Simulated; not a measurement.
## Single-point calculation, with input and output: BaTiO3

- system: BaTiO3 (P4mm, 5 atoms in the cell)
- method: DFT r2SCAN, scalar-relativistic, plane waves, PAW, spin-polarised

The structure derives from a Materials Project entry. It belongs to a series of runs on one base structure; here: structure listed in a database for this formula (P4mm, No. 99). Figures and captions count atoms from 1; the log counts them from 0 in places.

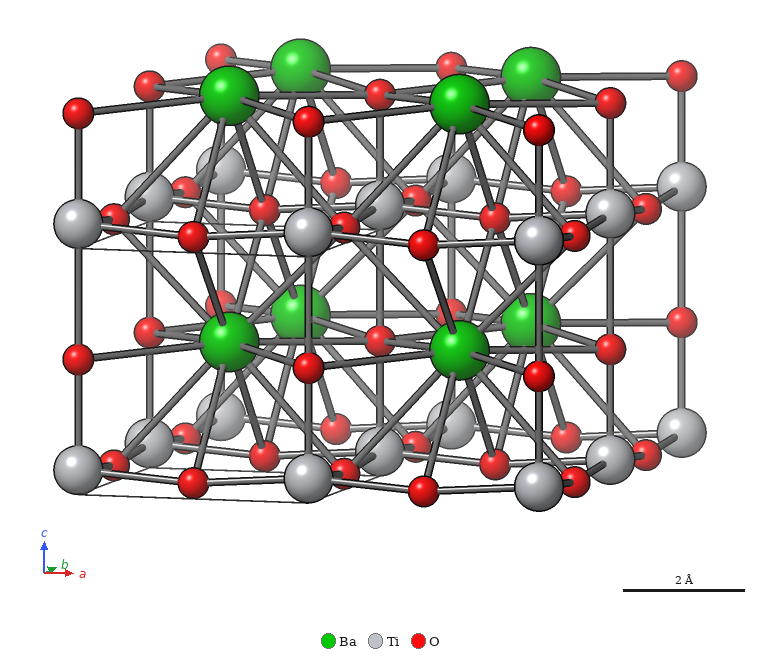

Fig. 1: The structure as given in the input (ball-and-stick view of the cell of the calculation, repeated 2 × 2 × 2, seen slightly off an axis).

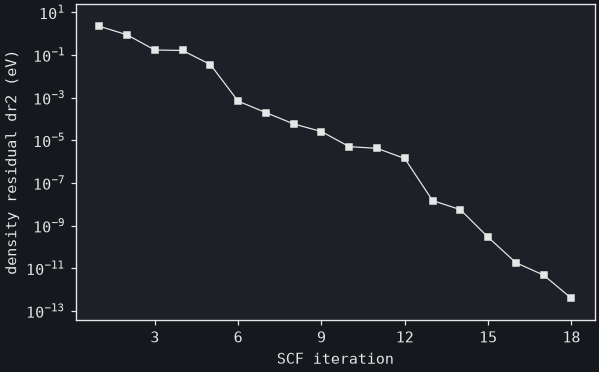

Fig. 2: Convergence of the self-consistent field: density residual dr2 against the SCF iteration. The residual falls at every step.

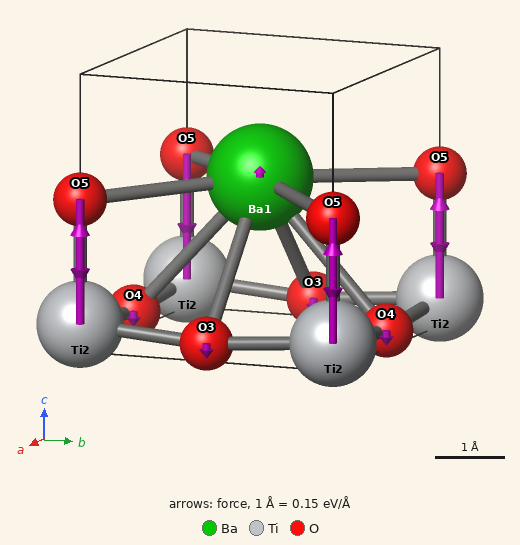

Fig. 3: Forces on the atoms as pink arrows (ball-and-stick view of the cell of the calculation, seen slightly off an axis; atoms are numbered from 1 in the order of the input). The largest act on Ti2 (0.23 eV/Å); O5 (0.19 eV/Å). The geometry is not a stationary point of this energy.

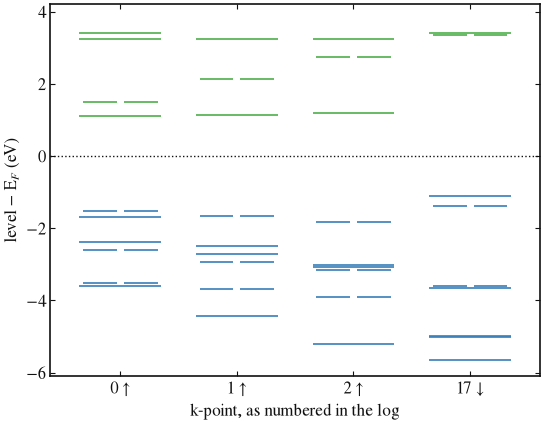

Fig. 4: Kohn–Sham levels near the Fermi level (dotted) at the few k-points that the log prints; levels within 0.02 eV of each other stand side by side. Among these points the highest filled and lowest empty levels are 2.19 eV apart, which is the gap on the mesh.

The input that produced these results follows, with the program's output.

The input:
```yaml
crystal:
  lattice:
    - [3.99037921, 0.0, 0.0]
    - [0.0, 3.99037921, 0.0]
    - [0.0, 0.0, 4.10265539]
  atoms:
    - { symbol: Ba, position: [0.5, 0.5, 0.58254146] }
    - { symbol: Ti, position: [0.0, 0.0, 0.1000427], spin: 1.0 }
    - { symbol: O, position: [0.0, 0.5, 0.06422054] }
    - { symbol: O, position: [0.5, 0.0, 0.06422054] }
    - { symbol: O, position: [0.0, 0.0, 0.54897175] }
basis:
  ecutwfc: 500
kpoints:
  mp_grid: { grid: [4, 4, 4] }
hamiltonian:
  xc: r2scan
scf:
  occupations: { method: gaussian, width: 0.1 }
  lower_state_search: "off"
output:
  forces: true
  stress: true
  eigenvalues: true
  populations: true
magnetization:
  spin_polarized: true
```

Launch command:
```bash
dft run input.yaml --threads 1 --pin off --max-ram 3072MiB --backend cpu --events-out ev --progress --plain --runs-dir out
```

Log:
```
Engine: dft, aarch64-unknown-linux-gnu
Pseudopotentials: kind: paw
Pseudopotential: Ba, paw, valence charge 10, recommended cutoff 500 eV (meta_gga), Ba.paw
Pseudopotential: Ti, paw, valence charge 12, recommended cutoff 500 eV (meta_gga), Ti.paw
Pseudopotential: O, paw, valence charge 6, recommended cutoff 500 eV (meta_gga), O.paw
Functional definition: r2SCAN
  parameter k0 = 0.174
  parameter k1 = 0.065
  parameter a1 = 4.9479
  exchange = r2scan_x(k0 = k0, k1 = k1, a1 = a1)
  correlation = r2scan_c
Crystal: 5 atoms, lattice volume = 65.327 Å³
Basis set: ecut = 500 eV, 1663 PW (Γ), exchange–correlation on 120×120×120 points (64 copies of the dense FFT grid, shifted against one another)
Bands: 26, of which v1, the nominal top of the filled ones, is band 20 counted from 1 (19 counted from 0)
Symmetry: 8 space group operations
Space group: P4mm (ITA 99), of the structure as read, at distance tolerance 4.0e-5 Å
Magnetic group: BNS 99.163 (UNI 823), of the structure as read, at distance tolerance 4.0e-5 Å
k-points: 18 of 64 (time reversal used)
Non-local potential: Ba, projectors of the file, l = 0: 3, l = 1: 2, l = 2: 2, l = 3: 2
Non-local potential: Ti, projectors of the file, l = 0: 3, l = 1: 2, l = 2: 3, l = 3: 1
Non-local potential: O, projectors of the file, l = 0: 2, l = 1: 2, l = 2: 1
PAW form: soft (Blöchl's): semilocal exchange-correlation on the pseudo side does not see the compensation charge
PAW frozen core: Ba, regenerated for the run's functional (the file was generated under x = pbe(κ = 0.804, μ = 0.2195149727645171), c = pbe(β = 0.06672455060314922))
PAW frozen core: Ti, regenerated for the run's functional (the file was generated under x = pbe(κ = 0.804, μ = 0.2195149727645171), c = pbe(β = 0.06672455060314922))
PAW frozen core: O, regenerated for the run's functional (the file was generated under x = pbe(κ = 0.804, μ = 0.2195149727645171), c = pbe(β = 0.06672455060314922))
PAW one-centre angular grid: Ba, 302 points (default); XC on 160 Gauss nodes
PAW one-centre angular grid: Ti, 590 points (default); XC on 160 Gauss nodes
PAW one-centre angular grid: O, 302 points (default); XC on 160 Gauss nodes
Initial density: superposition of atomic densities (chi_scale 0.1, normalization cell, long waves kept (reshape's long-wave potential 0.00 eV rms))
Starting moments: Σ|m| = 1 μB on 1 of 5 sites
Initial wavefunctions: pseudopotential atomic-orbital guess
Functional: x = r2scan, c = r2scan; τ floored in thin density (d = 2e-4 eV/Å³)
SCF iter   1: F=-10182.755287 eV  HF=-10183.477109 eV  |F-HF|=7.22e-1  |Δ(HF+E_count)|=         —  Δρ=5.14e-2 (↑5.14e-2 ↓2.71e-2)  dr2=2.25e0  dr2_τ=7.96e-2  dr2_m=5.70e-1  M=0.000 μB ∫|m|=0.243 μB  β_m=0.30  ethr=3.10e-3  ⟨swp⟩=6.8  Hψ=5023  notcnv=0
preconditioner: auto → Resta (q_TF=auto, 2.514 Å⁻¹)  ε∞=4.8  [insulator: Δε(μ)=2.560 eV  Ē_g=12.843 eV  σ=0.100 eV  W_gap=1.00  n_scr=18 (ndim 8)  ℏωp=25.2 eV  f_vac=0.000  D(μ)=0.00/eV (n_scr^D=0)  ε∞_Penn≈4.8]
spin=Collinear: Resta preconditioning applied to the charge; magnetization (m = ρ↑ − ρ↓) channel mixes plain (no charge-response kernel on spin).
SCF iter   2: F=-10183.485284 eV  HF=-10183.693468 eV  |F-HF|=2.08e-1  |Δ(HF+E_count)|=   2.16e-1  Δρ=3.32e-2 (↑3.32e-2 ↓2.29e-2)  dr2=8.92e-1  dr2_τ=1.40e-2  dr2_m=2.85e-1  M=0.000 μB ∫|m|=0.240 μB  β_m=0.30  ethr=3.10e-3  ⟨swp⟩=2.9  Hψ=1812  notcnv=0  defer=70  κ⁻¹=1.0e0(r=1)
SCF iter   3: F=-10183.751256 eV  HF=-10183.742470 eV  |F-HF|=8.79e-3  |Δ(HF+E_count)|=   4.90e-2  Δρ=2.03e-2 (↑1.54e-2 ↓2.03e-2)  dr2=1.73e-1  dr2_τ=7.54e-3  dr2_m=1.43e-1  M=0.000 μB ∫|m|=0.224 μB  β_m=0.30  ethr=2.23e-3  ⟨swp⟩=3.0  Hψ=1688  notcnv=0  defer=69  κ⁻¹=1.1e-2(r=2)
SCF iter   4: F=-10183.697506 eV  HF=-10183.806180 eV  |F-HF|=1.09e-1  |Δ(HF+E_count)|=   6.37e-2  Δρ=1.73e-2 (↑1.73e-2 ↓1.04e-2)  dr2=1.64e-1  dr2_τ=4.96e-3  dr2_m=8.54e-2  M=0.000 μB ∫|m|=0.164 μB  β_m=0.30  ethr=4.31e-4  ⟨swp⟩=2.2  Hψ=1937  notcnv=0  defer=69  κ⁻¹=9.8e-4(r=3)
SCF iter   5: F=-10183.791935 eV  HF=-10183.797950 eV  |F-HF|=6.01e-3  |Δ(HF+E_count)|=   8.23e-3  Δρ=1.06e-2 (↑1.06e-2 ↓8.44e-3)  dr2=3.60e-2  dr2_τ=1.31e-3  dr2_m=4.61e-2  M=0.000 μB ∫|m|=0.140 μB  β_m=0.30  ethr=4.10e-4  ⟨swp⟩=2.2  Hψ=1451  notcnv=0  defer=65  κ⁻¹=6.6e-4(r=4)
SCF iter   6: F=-10183.814028 eV  HF=-10183.803161 eV  |F-HF|=1.09e-2  |Δ(HF+E_count)|=   5.21e-3  Δρ=6.76e-3 (↑6.42e-3 ↓6.76e-3)  dr2=6.87e-4  dr2_τ=6.79e-4  dr2_m=2.57e-2  M=0.000 μB ∫|m|=0.118 μB  β_m=0.30  ethr=9.00e-5  ⟨swp⟩=2.1  Hψ=1551  notcnv=0  defer=65  κ⁻¹=8.7e-6(r=5)
SCF iter   7: F=-10183.815201 eV  HF=-10183.809333 eV  |F-HF|=5.87e-3  |Δ(HF+E_count)|=   6.17e-3  Δρ=5.10e-3 (↑5.10e-3 ↓4.90e-3)  dr2=2.00e-4  dr2_τ=2.66e-4  dr2_m=1.49e-2  M=0.000 μB ∫|m|=0.097 μB  β_m=0.30  ethr=1.72e-6  ⟨swp⟩=2.0  Hψ=1693  notcnv=0  defer=65
Mixer restart at iter 7: flushing history
spin-set hold released at iteration 7 (site moments contracting): the magnetisation degrees of freedom join the quasi-Newton model from the next iteration; the mixer history was flushed
SCF iter   8: F=-10183.815950 eV  HF=-10183.812441 eV  |F-HF|=3.51e-3  |Δ(HF+E_count)|=   3.11e-3  Δρ=3.91e-3 (↑3.91e-3 ↓3.72e-3)  dr2=5.88e-5  dr2_τ=1.52e-4  dr2_m=8.69e-3  M=0.000 μB ∫|m|=0.080 μB  β_m=0.30  ethr=5.01e-7  ⟨swp⟩=2.0  Hψ=1611  notcnv=0  defer=65  κ⁻¹=1.0e0(r=1)
SCF iter   9: F=-10183.817133 eV  HF=-10183.816988 eV  |F-HF|=1.45e-4  |Δ(HF+E_count)|=   4.55e-3  Δρ=8.01e-4 (↑8.01e-4 ↓6.70e-4)  dr2=2.59e-5  dr2_τ=8.20e-6  dr2_m=3.16e-4  M=0.000 μB ∫|m|=0.028 μB  β_m=0.30  ethr=1.47e-7  ⟨swp⟩=3.1  Hψ=1886  notcnv=0  defer=65  κ⁻¹=3.5e-3(r=2)
SCF iter  10: F=-10183.817204 eV  HF=-10183.817125 eV  |F-HF|=7.97e-5  |Δ(HF+E_count)|=   1.36e-4  Δρ=5.48e-4 (↑5.48e-4 ↓4.88e-4)  dr2=5.05e-6  dr2_τ=3.66e-6  dr2_m=1.59e-4  M=0.000 μB ∫|m|=0.019 μB  β_m=0.30  ethr=6.47e-8  ⟨swp⟩=2.2  Hψ=1475  notcnv=0  defer=65  κ⁻¹=2.2e-3(r=3)
SCF iter  11: F=-10183.817256 eV  HF=-10183.817250 eV  |F-HF|=5.31e-6  |Δ(HF+E_count)|=   1.26e-4  Δρ=2.00e-4 (↑1.15e-4 ↓2.00e-4)  dr2=4.23e-6  dr2_τ=5.12e-7  dr2_m=1.44e-5  M=0.000 μB ∫|m|=0.006 μB  β_m=0.30  ethr=1.26e-8  ⟨swp⟩=3.0  Hψ=1841  notcnv=0  defer=65  κ⁻¹=4.3e-4(r=4)
SCF iter  12: F=-10183.817262 eV  HF=-10183.817262 eV  |F-HF|=6.76e-7  |Δ(HF+E_count)|=   1.12e-5  Δρ=8.14e-5 (↑3.33e-5 ↓8.14e-5)  dr2=1.41e-6  dr2_τ=9.19e-8  dr2_m=1.80e-6  M=0.000 μB ∫|m|=0.002 μB  β_m=0.30  ethr=1.06e-8  ⟨swp⟩=2.2  Hψ=1498  notcnv=0  defer=65  κ⁻¹=1.8e-4(r=5)
SCF iter  13: F=-10183.817264 eV  HF=-10183.817264 eV  |F-HF|=3.94e-7  |Δ(HF+E_count)|=   1.90e-6  Δρ=1.79e-5 (↑1.75e-5 ↓1.79e-5)  dr2=1.50e-8  dr2_τ=6.17e-9  dr2_m=1.84e-7  M=0.000 μB ∫|m|=0.001 μB  β_m=0.30  ethr=2.50e-10  ⟨swp⟩=9.5  Hψ=5237  notcnv=0  κ⁻¹=6.2e-6(r=6)
iter 14 did not close the SCF: its close was put off for a magnetic moment that had not settled (scf_convergence_deferred on its scf_iter line)
SCF iter  14: F=-10183.817264 eV  HF=-10183.817264 eV  |F-HF|=8.93e-8  |Δ(HF+E_count)|=   3.83e-7  Δρ=9.20e-6 (↑9.20e-6 ↓8.05e-6)  dr2=5.63e-9  dr2_τ=1.41e-9  dr2_m=4.32e-8  M=0.000 μB ∫|m|=0.000 μB  β_m=0.30  ethr=3.75e-11  ⟨swp⟩=4.6  Hψ=3349  notcnv=0  κ⁻¹=8.8e-7(r=7)
iter 15 did not close the SCF: its close was put off for a magnetic moment that had not settled (scf_convergence_deferred on its scf_iter line)
SCF iter  15: F=-10183.817264 eV  HF=-10183.817264 eV  |F-HF|=2.24e-9  |Δ(HF+E_count)|=   1.11e-7  Δρ=1.69e-6 (↑1.58e-6 ↓1.69e-6)  dr2=2.87e-10  dr2_τ=7.34e-11  dr2_m=1.54e-9  M=0.000 μB ∫|m|=0.000 μB  β_m=0.30  ethr=1.41e-11  ⟨swp⟩=2.2  Hψ=3246  notcnv=0  κ⁻¹=5.5e-8(r=8)
iter 16 did not close the SCF: its close was put off for a magnetic moment that had not settled (scf_convergence_deferred on its scf_iter line)
SCF iter  16: F=-10183.817264 eV  HF=-10183.817264 eV  |F-HF|=1.12e-9  |Δ(HF+E_count)|=   1.75e-9  Δρ=1.16e-6 (↑1.11e-6 ↓1.16e-6)  dr2=1.83e-11  dr2_τ=2.77e-11  dr2_m=7.57e-10  M=0.000 μB ∫|m|=0.000 μB  β_m=0.30  ethr=1.00e-12  ⟨swp⟩=1.0  Hψ=2591  notcnv=0  κ⁻¹=2.0e-8(r=8)
iter 17 did not close the SCF: its close was put off for a magnetic moment that had not settled (scf_convergence_deferred on its scf_iter line)
SCF iter  17: F=-10183.817264 eV  HF=-10183.817264 eV  |F-HF|=1.20e-10  |Δ(HF+E_count)|=   1.30e-9  Δρ=4.06e-7 (↑3.87e-7 ↓4.06e-7)  dr2=4.78e-12  dr2_τ=3.80e-12  dr2_m=9.25e-11  M=0.000 μB ∫|m|=0.000 μB  β_m=0.30  ethr=1.00e-12  ⟨swp⟩=1.0  Hψ=2671  notcnv=0  κ⁻¹=4.8e-7(r=8)
SCF iter  18: F=-10183.817264 eV  HF=-10183.817264 eV  |F-HF|=7.28e-12  |Δ(HF+E_count)|=  1.58e-10  Δρ=9.37e-8 (↑8.68e-8 ↓9.37e-8)  dr2=3.91e-13  dr2_τ=2.12e-13  dr2_m=4.68e-12  M=0.000 μB ∫|m|=0.000 μB  ethr=1.00e-12  ⟨swp⟩=1.0  Hψ=2485  notcnv=0
WARN: the starting moments were not kept: the SCF closed with an absolute magnetisation of 2.4e-6 μB, where they sum to 1 μB in size (1 site). That is at most 0.1 of that sum. Measured as dr2_m measures the in/out step, that magnetisation stands 1.6e-12 eV from none, at or under the dr2_threshold of 1.0e-7 eV: it is no larger than a step whose dr2_m would equal this threshold. The system may hold no moment; this SCF shows only that its start led to no more than that. To try another start: raise the starting moments (crystal.atoms[].spin, magnetization.per_species, magnetization.initial_magnetization, or on a non-collinear deck that types none of these the spinor_matrix: blocks that start its atoms; where the total moment is fixed, keep their sum and leave initial_magnetization as it is; typed ones take the place of any that the run laid by itself, positive ones on a crystal's lanthanoids without a Hubbard term where scf.initial_density.shell_occupations: [] is typed) or, if the notice of its spin-set hold's release reads "site moments contracting" or "site moments show no strong build", lengthen the hold (scf.mixing.spin_hold: { on: { confirm: 4 } }). Each may lead to a state that holds a moment. A second SCF, from the converged charge density, with the starting moments and any scf.initial_density.shell_occupations laid on it anew, would have followed, and was not run: the deck does not ask for one (magnetization.retry_lost_moments is false, the default). To let it run, set magnetization.retry_lost_moments: true and run the deck again, where that key's refused combinations let it; where memory then withholds it, that run's warning says so.
SCF 1 converged in 18 iterations: F = -10183.817264 eV  dr2 = 3.91e-13
  greatest PAW one-centre occupation: 0.999 electrons in one spin orbital (limit 2), on the Ti atom at site 1 (counted from 0), in its partial waves of l = 0
this state was not tested for a lower state beside it, because the mixer in use, unlike msr1, does not test its closes by its own steps (another_mixer; see scf.mixing.algorithm and scf.lower_state_search)
SCF converged after 18 iterations
Magnetization: 0.0000 μB (20.0000 up, 20.0000 down)
Absolute magnetization: 0.0000 μB (∫|ρ↑−ρ↓|, with the PAW one-centre terms)
Spin contamination: 0.0000 ħ² per cell (⟨S²⟩ above its minimum at these occupations)
Per-site moments (μB) at R_I (Å): [(1.4374411808715751e-8, 1.1583836460937378), (3.030406121645156e-7, 0.7597429895179076), (1.6543720263769293e-7, 0.8252454585835495), (1.6543720241423386e-7, 0.8252454585835495), (-7.224394423604419e-7, 0.7597429895179076)]
Free energy (F): -10183.817264 eV
Harris-Foulkes:  -10183.817264 eV  (|F-HF|=7.28e-12)
Internal energy: -10183.817264 eV  (E = F + TS)
E sigma→0 (E₀):  -10183.817264 eV
Fermi energy:    10.961956 eV
--- Per-component energies (eV) ---
  E_band       = -184.020946
  E_kinetic    = 972.875753
  E_local      = -2134.013092  (includes V_loc(G=0)·N_el)
  E_nonlocal   = 199.545397
  E_hartree    = 832.766948
  E_xc         = -475.007709
  E_vxc        = -603.892078  (∫ρ·V_xc dr)
  E_paw        = -6784.961100  (= ΣΔE_a)
  E_vpaw       = -320.902848  (= ΣTr[D̂ρ^β])
  E_aug_tail   = 0.003172  (compensation charges beyond the density's cutoff)
  E_vtau       = 36.828862  (kinetic-family band-sum trace: ∫τ·v_τ [+ j·A + Jᵃ·Aᵃ] dr)
  E_ewald      = -2794.747770
  E_core_change = -0.278864  (= ΣΔE_core)
  E_smearing   = -0.000000  (= −TS)
  E_closure    = -0.000000  (closes the sum)
  Σ components = -10183.817264   (vs F -10183.817264, Δ=0.00e0)
--- Forces (eV/Å), atoms counted from 1 ---
  atom   1  Ba    -0.00000000     0.00000000     0.02537805
  atom   2  Ti     0.00000000     0.00000000     0.23367378
  atom   3  O     -0.00000000     0.00000000    -0.03380263
  atom   4  O      0.00000000     0.00000000    -0.03380263
  atom   5  O      0.00000000     0.00000000    -0.19138972
  max |Σ_I F_I| component: 5.68e-5 eV/Å
--- Stress (GPa, compression-positive) ---
       -1.792049       0.000000      -0.000000
        0.000000      -1.792049       0.000000
       -0.000000       0.000000      -1.738014
  P = ⅓ Tr σ = -1.7740 GPa (-17.740 kbar)
--- Band table (eV; the first three rows and the last of 36) ---
  k-point 0 ↑: bands = ["-48.9781", "-24.2073", "-24.1134", "-24.1134", "-15.6537", "-8.0472", "-7.4725", "-7.3680", "-0.4523", "-0.4072", "-0.4072", "7.3670", "7.4462", "7.4462", "8.3604", "8.3604", "8.5870", "9.2738", "9.4356", "9.4356", "12.0564", "12.4547", "12.4547", "14.2055", "14.3660", "15.2301"]
  k-point 1 ↑: bands = ["-48.9778", "-24.2283", "-24.1127", "-24.1127", "-15.6018", "-8.0975", "-7.4175", "-7.3560", "-0.3406", "-0.3406", "-0.2367", "6.5347", "7.2791", "7.2791", "8.0171", "8.0171", "8.2364", "8.4789", "9.2884", "9.2884", "12.1085", "13.1045", "13.1045", "14.2025", "15.4352", "16.1295"]
  k-point 2 ↑: bands = ["-48.9775", "-24.2491", "-24.1119", "-24.1119", "-15.5486", "-8.2242", "-7.3438", "-7.2689", "-0.2713", "-0.2713", "-0.0215", "5.7657", "7.0457", "7.0457", "7.8181", "7.8181", "7.9011", "7.9336", "9.1464", "9.1464", "12.1623", "13.7073", "13.7073", "14.2024", "16.2256", "17.1254"]
  k-point 17 ↓: bands = ["-48.9756", "-24.2431", "-24.1661", "-24.1661", "-15.3928", "-7.3451", "-7.1330", "-7.1330", "-1.1375", "-1.1375", "-1.0066", "5.3232", "5.9363", "5.9687", "7.2967", "7.3537", "7.3537", "9.5892", "9.5892", "9.8675", "14.3208", "14.3208", "14.3820", "16.8167", "17.1513", "17.1513"]
--- Löwdin populations: 5 sites ---
  site symbol       q [e]    m [muB]
     0     Ba      8.2182    -0.0000
     1     Ti     10.6983     0.0000
     2      O      6.9251     0.0000
     3      O      6.9251     0.0000
     4      O      6.8937    -0.0000
  spilling = 0.008488 (of n_electrons = 40.000000)
```

File populations.tsv:
```
# site	symbol	l	j	q_up	q_dn
# orbitals = lowdin
# n_electrons = 40.000000
# spilling = 0.008488
0	Ba	0_5S	-	0.963827	0.963827
0	Ba	0_6S	-	0.169227	0.169227
0	Ba	1_5P	-	2.976042	2.976042
1	Ti	0_3S	-	0.955604	0.955604
1	Ti	0_4S	-	0.241222	0.241222
1	Ti	1_3P	-	2.992634	2.992634
1	Ti	2_3D	-	1.159686	1.159685
2	O	0_2S	-	0.901193	0.901193
2	O	1_2P	-	2.561378	2.561378
3	O	0_2S	-	0.901193	0.901193
3	O	1_2P	-	2.561378	2.561378
4	O	0_2S	-	0.903923	0.903923
4	O	1_2P	-	2.542934	2.542935
```

Results in brief:

| quantity | value |
| --- | --- |
| outcome | converged |
| space group (tolerance 0.01 Å) | P4mm (99) |
| electrons treated | 40 |
| free energy | −10183.8173 eV |
| Fermi energy | 10.962 eV |
| gap on the k-point mesh | 2.19 eV |
| net moment of the cell | 0.00 μB |
| integrated absolute moment | 0.00 μB |
| pressure | −1.77 GPa |
| largest force (length of the vector) | 0.234 eV/Å |
| hardware | 1 thread of Arm Neoverse V1, 24 GiB of memory available, shared host |
| wall time | 38 s |
| peak memory | 0.46 GiB |

Notes:

The electronic state found may not be the lowest one. The program warns: some starting moments were not kept; the state was not tested for a lower one.
